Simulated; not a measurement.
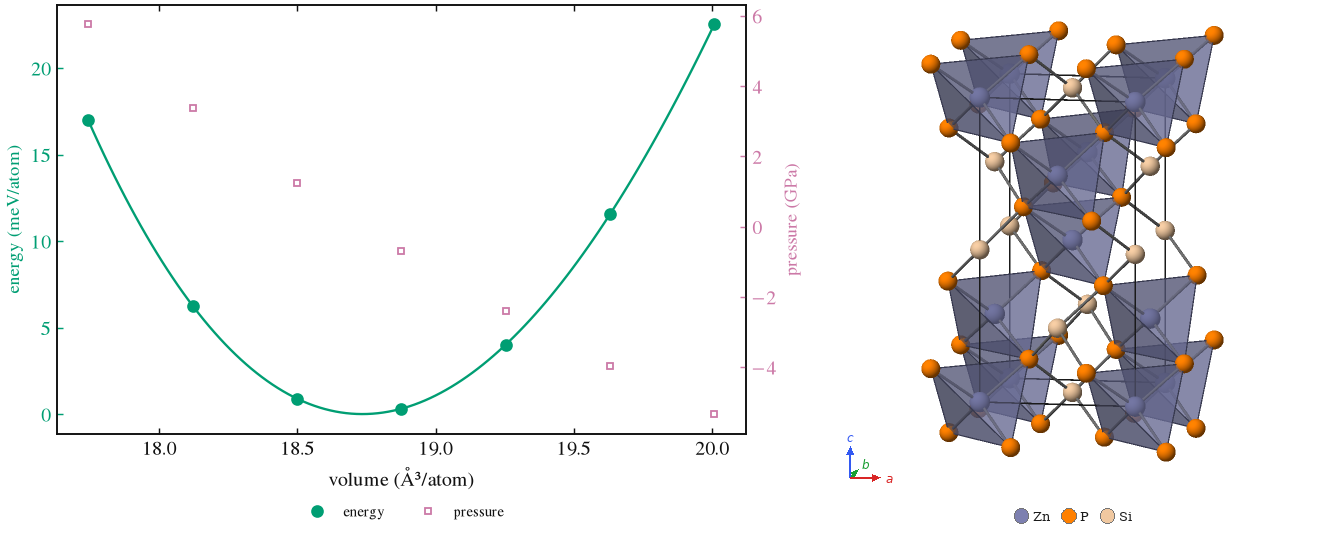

Method: plane-wave DFT, no spin polarisation; energies at scaled volumes of the given cell, shape and fractions fixed, counted from the fit's minimum, third-order Birch-Murnaghan fit. Level: PBEsol.

- k mesh: 7×7×7
- occupations: Fermi–Dirac
- smearing width: 0.05 eV
- potentials: built-in PAW
- wave cutoff: 420 eV
- density cutoff: 1680 eV

Cell as given: a = 6.465 Å, b = 6.465 Å, c = 6.465 Å, α = 130.88°, β = 130.88°, γ = 72.00°; 8 atoms.

Figure. Energy and pressure against volume for ZnSiP₂, space group I-42d (No. 122). The conventional cell is drawn beside the plot.

A third-order Birch–Murnaghan fit gives V0 = 18.73 Å³/atom, B0 = 93.9 GPa and B′ = 4.4. The energy is 16.98 meV/atom at volume 17.74 Å³/atom and 22.52 meV/atom at 20.01 Å³/atom; the lowest computed point is at volume 18.88 Å³/atom (0.30 meV/atom). The pressure falls from 5.76 GPa at volume 17.74 Å³/atom to −5.34 GPa at 20.01 Å³/atom, and changes sign near 18.74 Å³/atom.

Limits of the calculation: shape and atomic fractions are frozen while scaling, which makes layered, chain and framework solids too stiff.

Run time: the PBEsol equation of state behind this (8 atoms in its input) needed 27 s (wall time) on 4 threads of Intel Xeon Platinum 8488C (Sapphire Rapids). The host was shared, so the time is rough. The program was a development build.
